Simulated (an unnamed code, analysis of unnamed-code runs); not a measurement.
# Charge state −1 of NVH in C (Fd-3m), part 2 of 2

One charge state (−1) of a complex in C (Fd-3m), run in a cell of 64 host atoms with 1 site emptied, 1 N put on a site of the host and 1 H added.

unnamed code; plane-wave PAW DFT, r2SCAN; relaxation and single points of a defect supercell at fixed charge in a uniform background.

So far: Set-up; Relaxation, r2SCAN.

### Step 2. Relaxation, r2SCAN (continued)

Level of this step: plane-wave PAW DFT, r2SCAN; relaxation of all atoms of a defect supercell at fixed charge in a uniform background (unnamed code).

The steps of the relaxation:

| step | energy less that of the first step (eV) | largest force component (eV/Å) |
| --- | --- | --- |
| 1 | 0.0000 | 5.0634 |
| 2 | -4.3770 | 2.0805 |
| 3 | -5.3945 | 0.3708 |
| 4 | -5.3123 | 0.6991 |
| 5 | -5.4275 | 0.0240 |
| 6 | -5.4276 | 0.0057 |

Relaxation step 4 was tried and not accepted.

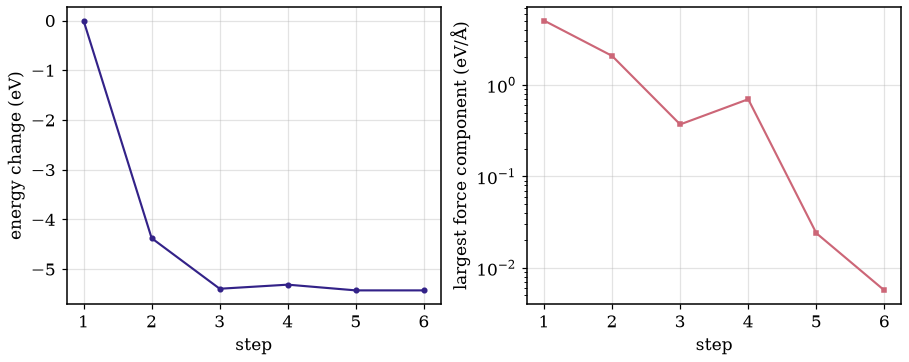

Energy and largest force along the relaxation.

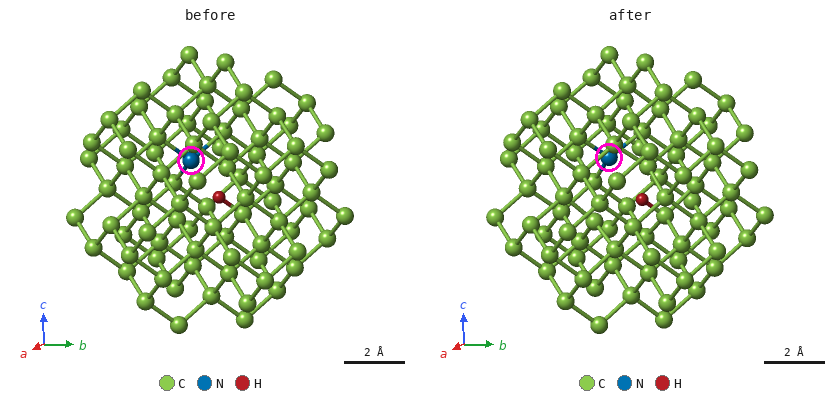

Before and after: the atoms that start within 5 Å of the centre. N16, which moves most, is ringed if it is among them.

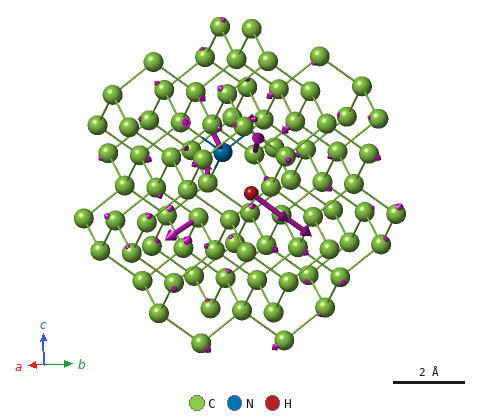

Displacements in the relaxation from the typed sites near the centre, exaggerated, the mean shift taken out; the longest in the cell stands for 0.16 Å.

The atoms that moved most (Å, from the sites as typed, ahead of the random displacement, the mean shift of all atoms taken out):

| atom | dx | dy | dz | length |
| --- | --- | --- | --- | --- |
| N16 | -0.093 | -0.091 | 0.091 | 0.158 |
| H64 | -0.074 | 0.091 | -0.090 | 0.148 |
| C38 | 0.096 | -0.063 | -0.060 | 0.130 |
| C60 | 0.096 | 0.060 | 0.063 | 0.129 |
| C23 | -0.063 | 0.062 | -0.062 | 0.108 |
| C27 | -0.001 | -0.041 | 0.001 | 0.041 |
| C12 | -0.001 | -0.001 | 0.041 | 0.041 |
| C42 | -0.038 | 0.002 | -0.002 | 0.038 |

The largest force component ends at 0.0057 eV/Å, within the tolerance of 0.01 eV/Å. The energy fell by 5.43 eV, counted from the randomly displaced start.

The atoms nearest to the centre after the run:

| atom | distance (Å) |
| --- | --- |
| H64 | 0.593 |
| C23 | 1.655 |
| C38 | 1.662 |
| C60 | 1.672 |
| N16 | 1.697 |
| C34 | 2.479 |
| C57 | 2.491 |
| C44 | 2.506 |
| C42 | 2.510 |
| C58 | 2.512 |
| C51 | 2.512 |
| C12 | 2.516 |
| C59 | 2.518 |
| C27 | 2.522 |
| C19 | 2.534 |
| C50 | 2.538 |

Neighbours of the added atoms: H64: C23 1.06, C60 1.94, C38 1.94 Å.

### Step 3. Single point

The relaxed structure is kept and the sampling changed to a 2×2×2 shifted mesh. This run also reports how far each state near the gap is spread, and the spin density at the nuclei.

The sampling is now a 2×2×2 shifted mesh.

qm1_M1.point/input.yaml

```yaml
crystal:
  checkpoint: "../qm1_M1.relax_smeared.run"
  host: checkpoint
total_charge: -1
basis:
  ecutwfc: 500
  xc_grid: 2
hamiltonian:
  xc: r2scan
kpoints:
  mp_grid: { grid: [2, 2, 2], shift: [0.5, 0.5, 0.5] }
magnetization:
  spin_polarized: true
  initial_magnetization: 1
  spin_locking: { lock_magnetization: hard }
scf:
  occupations: { method: fermi_dirac, width: 0.01 }
  max_iter: 60
output:
  forces: true
  eigenvalues: true
  charged_corrections:
    epsilon: 5.87
    static_epsilon: 5.87
    defect_position: [0.5, 0.5, 0.5]
  eigenstates: { localisation: true }
  populations: true
  efg: {}
  band_densities: [{ bands: [v1, v1] }, { bands: [c1, c1] }]
  write_density: true
  write_potential: true
  volumetric_format: npy
checkpoint:
  read: "../qm1_M1.relax_smeared.run"
  write: "../qm1_M1.point.run"
  compress: false
  write_wavefunctions: false
  write_every: 100000
```

Run with:

```
> dft run input.yaml --threads 4 --pin off --max-ram 8478MiB --backend cpu --events-out ev --progress --plain --runs-dir out
```

Numbers of over 12 decimals in the logs are rounded to 6 here.

The log of the run:

```text
[...]
crystal.checkpoint: the structure is that of <dir>, a `relax` run, at its step 6: its result, under r2scan at a charge of -1 e; 64 atoms read, 0 with a starting moment; crystal.structure_sha256 for this input is
[...]
Crystal: 64 atoms, lattice volume = 361.023 Å³
Basis set: ecut = 500 eV, 9093 PW (Γ), exchange–correlation on 108×108×108 points (8 copies of the dense FFT grid, shifted against one another)
Bands: 192, of which v1, the nominal top of the filled ones, is band 128 counted from 1 (127 counted from 0)
Symmetry: 1 space group operations
[...]
k-points: 4 of 8 (time reversal used)
[...]
Stability of the state it starts from, as read at its close in the collinear treatment: not read, because the mixer in use, unlike msr1, does not test its closes by its own steps (another_mixer); its run was given moments
Starting moments: Σ|m| = 1 μB on 64 of 64 sites; this step starts from the density that it was given
[...]
SCF iter  11: F=-15977.489639 eV  HF=-15977.489639 eV  |F-HF|=2.91e-9  |Δ(HF+E_count)|=   9.32e-9  Δρ=1.05e-6 (↑7.16e-7 ↓1.05e-6)  dr2=1.12e-8  dr2_τ=7.85e-11  dr2_m=3.53e-10  M=1.000 μB ∫|m|=1.228 μB  ethr=4.79e-12  ⟨swp⟩=7.8  Hψ=6569  notcnv=0
SCF 1 converged in 11 iterations: F = -15977.489639 eV  dr2 = 1.12e-8
[...]
this state was not tested for a lower state beside it, because the mixer in use, unlike msr1, does not test its closes by its own steps (another_mixer; see scf.mixing.algorithm and scf.lower_state_search)
SCF converged after 11 iterations
Magnetization: 1.0000 μB (128.0000 up, 127.0000 down)
Absolute magnetization: 1.2284 μB (∫|ρ↑−ρ↓|, with the PAW one-centre terms)
[...]
Per-site moments (μB) at R_I (Å): [(-0.000238993, 0.636418), (-0.00129885, 0.634777), (-0.000653518, 0.633874), [... 61 left out ...]
Free energy (F): -15977.489639 eV
[...]
Internal energy: -15977.489639 eV  (E = F + TS)
E sigma→0 (E₀):  -15977.489639 eV
Fermi energy:    15.296691 (↑ 16.503716, ↓ 15.261708) eV
[...]
--- Forces (eV/Å), atoms counted from 1 ---
  atom   1  C      0.00847490    -0.00121377     0.00174026
  atom   2  C      0.02266463     0.01730960     0.01907082
  [... 13 atoms left out ...]
  atom  16  N      0.31082562     0.27935139    -0.27778329
  [... 6 atoms left out ...]
  atom  23  C     -0.13297182     0.02342601    -0.01894637
  [... 10 atoms left out ...]
  atom  34  C      0.02772014    -0.16205742    -0.16979516
  [... 3 atoms left out ...]
  atom  38  C     -0.23339194     0.40998956     0.45304436
  [... 3 atoms left out ...]
  atom  42  C      0.06913727    -0.04365237     0.04165449
  [... 1 atom left out ...]
  atom  44  C      0.03641366    -0.03241258     0.08531049
  [... 12 atoms left out ...]
  atom  57  C      0.02594963     0.16772544     0.15960215
  atom  58  C      0.03548670    -0.08525337     0.03219933
  [... 1 atom left out ...]
  atom  60  C     -0.23315819    -0.44981723    -0.40708513
  [... 3 atoms left out ...]
  atom  64  H      0.27799045    -0.22485773     0.22159495
  max |Σ_I F_I| component: 3.60e-3 eV/Å
--- PAW observables at the nuclei: V_zz in 10²¹ V/m², potentials from the cell's mean, atoms counted from 1 ---
  [... 30 lines on atoms farther from the defect left out ...]
  atom  16  N  V_zz =   -14.530187   η = 0.0051   by run symmetry: allowed
            electrostatic potential = -518.187051 V   contact ρ = 1408.148541 e/Å³   contact ρ_s (e/Å³): all electrons -0.042018, valence -0.036404
  [... 12 lines on atoms farther from the defect left out ...]
  atom  23  C  V_zz =    -3.341934   η = 0.0080   by run symmetry: allowed
[...]
atom  34  C  V_zz =    -0.981357   η = 0.2708   by run symmetry: allowed
[...]
atom  38  C  V_zz =    -3.338205   η = 0.0965   by run symmetry: allowed
[...]
atom  42  C  V_zz =    +1.854276   η = 0.0501   by run symmetry: allowed
[...]
atom  44  C  V_zz =    -1.125816   η = 0.2323   by run symmetry: allowed
[...]
atom  57  C  V_zz =    -0.981854   η = 0.2691   by run symmetry: allowed
[...]
atom  58  C  V_zz =    -1.126698   η = 0.2321   by run symmetry: allowed
[...]
atom  60  C  V_zz =    -3.344372   η = 0.0965   by run symmetry: allowed
[...]
atom  64  H  V_zz =    +2.488336   η = 0.0271   by run symmetry: allowed
[...]
--- Charged-cell corrections in eV (Makov–Payne, q = -1.000 e, ε = 5.870) ---
[...]
E_corr1          = +0.488739  (monopole, q²α_M/2εL)
[...]
--- Band table (eV; the first three rows and the last of 8) ---
[...]
[... further k-points left out ...]
--- Löwdin populations: 64 sites ---
  site symbol       q [e]    m [muB]
     0      C      3.9975    -0.0006
     1      C      3.9970    -0.0023
  [... 13 atoms left out ...]
    15      N      5.2312     0.0018
  [... 6 atoms left out ...]
    22      C      4.1814    -0.0042
  [... 10 atoms left out ...]
    33      C      3.9870    -0.0158
  [... 3 atoms left out ...]
    37      C      4.2054     0.4323
  [... 3 atoms left out ...]
    41      C      3.8895    -0.0013
  [... 1 atom left out ...]
    43      C      3.9780    -0.0211
  [... 12 atoms left out ...]
    56      C      3.9870    -0.0158
    57      C      3.9780    -0.0211
  [... 1 atom left out ...]
    59      C      4.2058     0.4313
  [... 3 atoms left out ...]
    63      H      0.7768    -0.0033
  spilling = 0.004183 (of n_electrons = 255.000000)
--- Band densities, each state counted as filled ---
  window                                       electrons  max residual (eV)  cut levels
  bands: [v1, v1]                    1.000000 + 1.000000             1.3e-4           0
  bands: [c1, c1]                    1.000000 + 1.000000             2.0e-4           0
```

Wall time 85 s (4 threads of Arm Neoverse V2, shared host); peak memory 2.3 GiB.

Reading the cycles: dr2 is the Hartree energy of the density residual (eV), the measure of convergence; HF is the Harris–Foulkes estimate of the energy, which meets the free energy F at convergence.

Under r2SCAN at a 2×2×2 shifted mesh the largest force component on this structure is 0.45 eV/Å, so it isn't at rest in these settings.

States next to the filling edge at the first k-point, on the run's own zero (eigenstates.tsv). The participation number counts the atoms that a state is spread over, of 64; bands count from 0.

| spin | band | energy (eV) | occupation | participation | largest share on | share |
| --- | --- | --- | --- | --- | --- | --- |
| down | 121 | 10.908 | 1.00 | 54.4 | C44 | 0.03 |
| down | 122 | 11.070 | 1.00 | 54.8 | C51 | 0.03 |
| down | 123 | 11.786 | 1.00 | 27.0 | N16 | 0.15 |
| down | 124 | 12.121 | 1.00 | 56.9 | C48 | 0.03 |
| down | 125 | 12.846 | 1.00 | 12.7 | N16 | 0.26 |
| down | 126 | 14.720 | 1.00 | 7.7 | C60 | 0.31 |
| down | 127 | 15.803 | 0.00 | 6.3 | C38 | 0.34 |
| down | 128 | 18.239 | 0.00 | 54.3 | C12 | 0.03 |
| down | 129 | 18.340 | 0.00 | 55.1 | C11 | 0.03 |
| down | 130 | 18.431 | 0.00 | 54.2 | C1 | 0.04 |
| down | 131 | 18.606 | 0.00 | 58.2 | C24 | 0.02 |
| up | 122 | 11.056 | 1.00 | 54.9 | C51 | 0.03 |
| up | 123 | 11.766 | 1.00 | 27.7 | N16 | 0.15 |
| up | 124 | 12.046 | 1.00 | 54.2 | C38 | 0.04 |
| up | 125 | 12.825 | 1.00 | 13.8 | N16 | 0.24 |
| up | 126 | 13.781 | 1.00 | 6.6 | C60 | 0.36 |
| up | 127 | 14.470 | 1.00 | 5.7 | C38 | 0.38 |
| up | 128 | 18.226 | 0.00 | 54.2 | C12 | 0.03 |
| up | 129 | 18.329 | 0.00 | 55.2 | C11 | 0.03 |
| up | 130 | 18.413 | 0.00 | 54.4 | C1 | 0.04 |
| up | 131 | 18.589 | 0.00 | 58.5 | C24 | 0.02 |
| up | 132 | 18.679 | 0.00 | 60.7 | C52 | 0.02 |

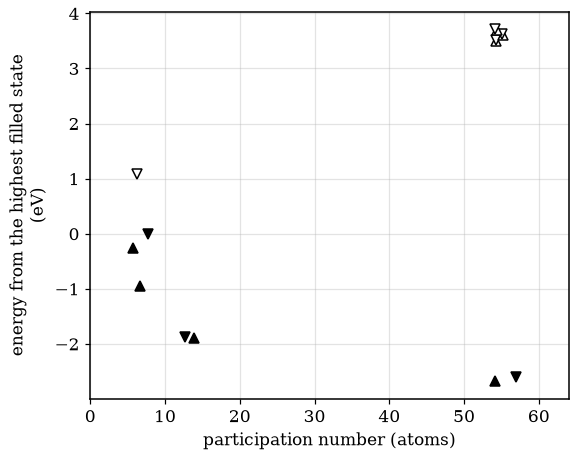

States next to the filling edge at the first k-point: energy against spread. Filled marks are occupied, open marks empty; triangles up and down are the spins.

Under r2SCAN at the first k-point of a 2×2×2 shifted mesh, the highest filled state is spin down, spread over 8 of 64 atoms, and the lowest empty one, 1.08 eV above it, is spin down, spread over 6 of 64 atoms.

Löwdin populations of the atoms near the centre, and their excess over far atoms of the same element, which can also hold differences between inequivalent host sites (the log counts sites from 0):

| atom | distance from the centre (Å) | electrons | excess |
| --- | --- | --- | --- |
| H64 | 0.59 | 0.777 | - |
| C23 | 1.66 | 4.181 | 0.183 |
| C38 | 1.66 | 4.205 | 0.207 |
| C60 | 1.67 | 4.206 | 0.208 |
| N16 | 1.70 | 5.231 | - |
| C34 | 2.48 | 3.987 | -0.011 |
| C57 | 2.49 | 3.987 | -0.011 |
| C44 | 2.51 | 3.978 | -0.020 |

The largest moments in the atoms' spheres: C38 0.19, C60 0.19, C37 0.02, C61 0.02, C40 0.01, C63 0.01 μB.

Isotropic hyperfine couplings from the contact spin densities (Fermi contact term with core polarisation, no dipolar part), the largest:

| atom | isotope | distance from the centre (Å) | contact spin density (e/Å³) | A (MHz) |
| --- | --- | --- | --- | --- |
| C38 | 13C | 1.66 | 1.05 | 175.2 |
| C60 | 13C | 1.67 | 1.05 | 175.0 |
| C37 | 13C | 3.88 | 0.176 | 29.4 |
| C61 | 13C | 3.89 | 0.176 | 29.3 |
| C40 | 13C | 3.89 | 0.128 | 21.2 |
| C63 | 13C | 3.90 | 0.127 | 21.2 |
| C39 | 13C | 3.89 | 0.125 | 20.8 |
| C62 | 13C | 3.89 | 0.125 | 20.8 |
| C44 | 13C | 2.51 | -0.0956 | -15.9 |
| C58 | 13C | 2.51 | -0.0953 | -15.9 |

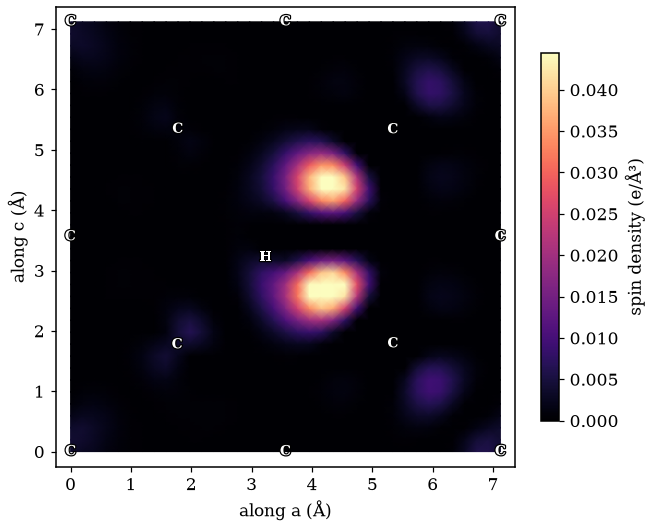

Spin density in the ac plane at fractional y = 0.500, through the centre, with atoms of C and H within 0.45 Å of it.

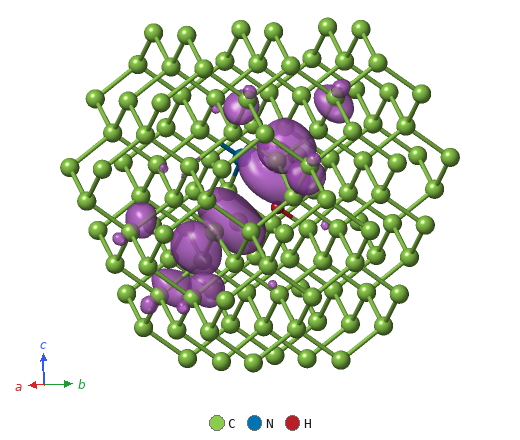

Surface of spin density = 0.013 e/Å³, which holds about 70 % of the integral of its size. Atoms within 5.5 Å of the centre are drawn.

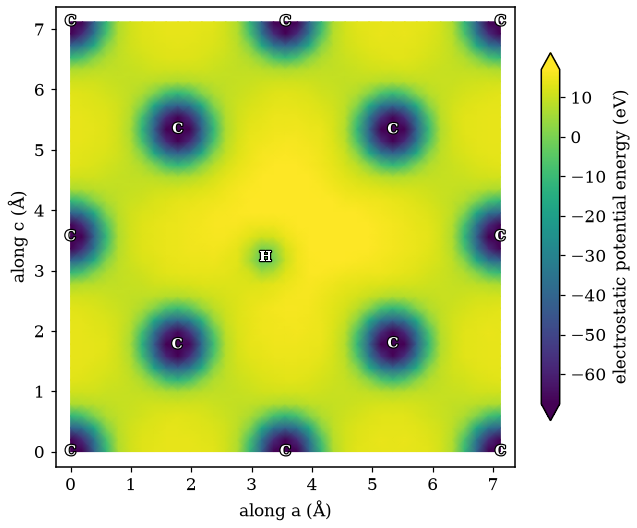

Electrostatic potential energy in the ac plane at fractional y = 0.500, through the centre, with atoms of C and H within 0.45 Å of it. With pseudopotentials it is smooth inside the atoms' cores, unlike the true potential.

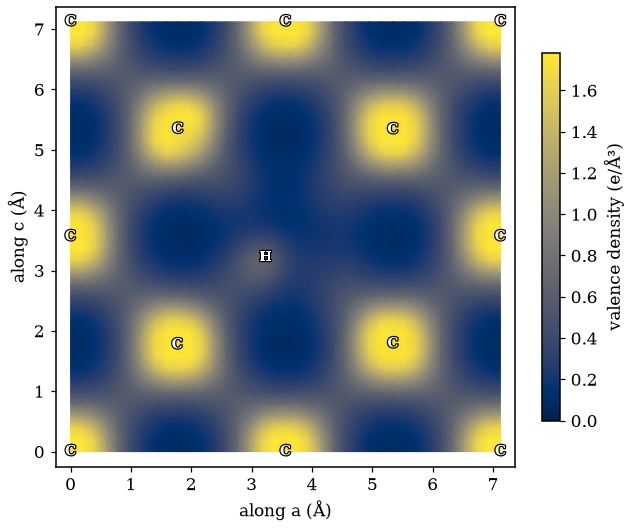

Valence density in the ac plane at fractional y = 0.500, through the centre, with atoms of C and H within 0.45 Å of it. It is the smooth field of the valence electrons, not physical close to the nuclei.

From the caveats of place-levels on the r2SCAN run of this state at a 2×2×2 shifted mesh, each cut to its opening words:

- charge −1 (1 μB): it parts from the run at its places by a charge that spreads by about 1.5 Å along one vector (1.2 Å or more is wide), by its potential at epsilon 5.87, taken [...]
- charge −1 (1 μB): flagged: stability check not made

### Step 4. Results

```yaml
charge: −1
total_moment: 1.00 μB, locked in the input
energy_gained_in_the_first_finished_relaxation_of_this_state_as_set_up: 5.43 eV, from the start as set up
largest_displacement_from_the_places_given_at_the_start: 0.16 Å
atoms_nearest_to_the_centre: H 0.59, C 1.66, C 1.66, C 1.67, N 1.70, C 2.48, C 2.49, C 2.51, C 2.51, C 2.51, C 2.51, C 2.52, C 2.52, C 2.52 Å
correction_by_place_levels_image_charge_and_alignment_r2scan: 0.68 eV
highest_filled_state_at_the_first_k_point: spin down, spread over 8 of 64 atoms
lowest_empty_state_at_the_first_k_point: 1.08 eV above it, spin down, spread over 6 of 64 atoms
```

In words: At charge −1 the cell relaxes by 5.43 eV from its start (a figure that depends in part on that start) in its first finished relaxation; after the last one (r2SCAN) atoms stand up to 0.16 Å from the places given at the start; at the first k-point the highest filled state is spread over 8 of 64 atoms and the lowest empty one lies 1.08 eV above it. place-levels (r2SCAN) holds charge −1 at 1 μB, and puts (0/−1) at 1.91 eV above the valence top, with a gap of 4.36 eV. The energy fell by 5.428 eV from the randomly displaced start; against the sites as typed, N16 ends farthest off, by 0.16 Å, once the mean shift is taken out. Against a neutral run at the same places, place-levels reads the difference in charge as wide (1.50 Å where it is widest against the cell, wide from 1.23 Å); the carrier so read can be that of either run. What this leaves open: the images are only 7.1 Å apart; r2SCAN makes the gap too small and tends to spread out bound carriers; force components of up to 0.45 eV/Å remain in a run at the final settings.

[Logs are printed without paths, hosts, clocks, repeated set-up lines and the standing remarks that a program may print on its own settings, such as how far it seeks lower states.]

[Hosts, paths, dates, database ids (printed as entryN), source tags and the programs' standing remarks are cut or masked in the printed files.]

[A defect's name tells the site on which it was built; relaxed atoms can leave that site.]

[For some hosts the program warned that the k-mesh of the response run may be too coarse for force constants and the static dielectric constant; such warnings are not shown here.]
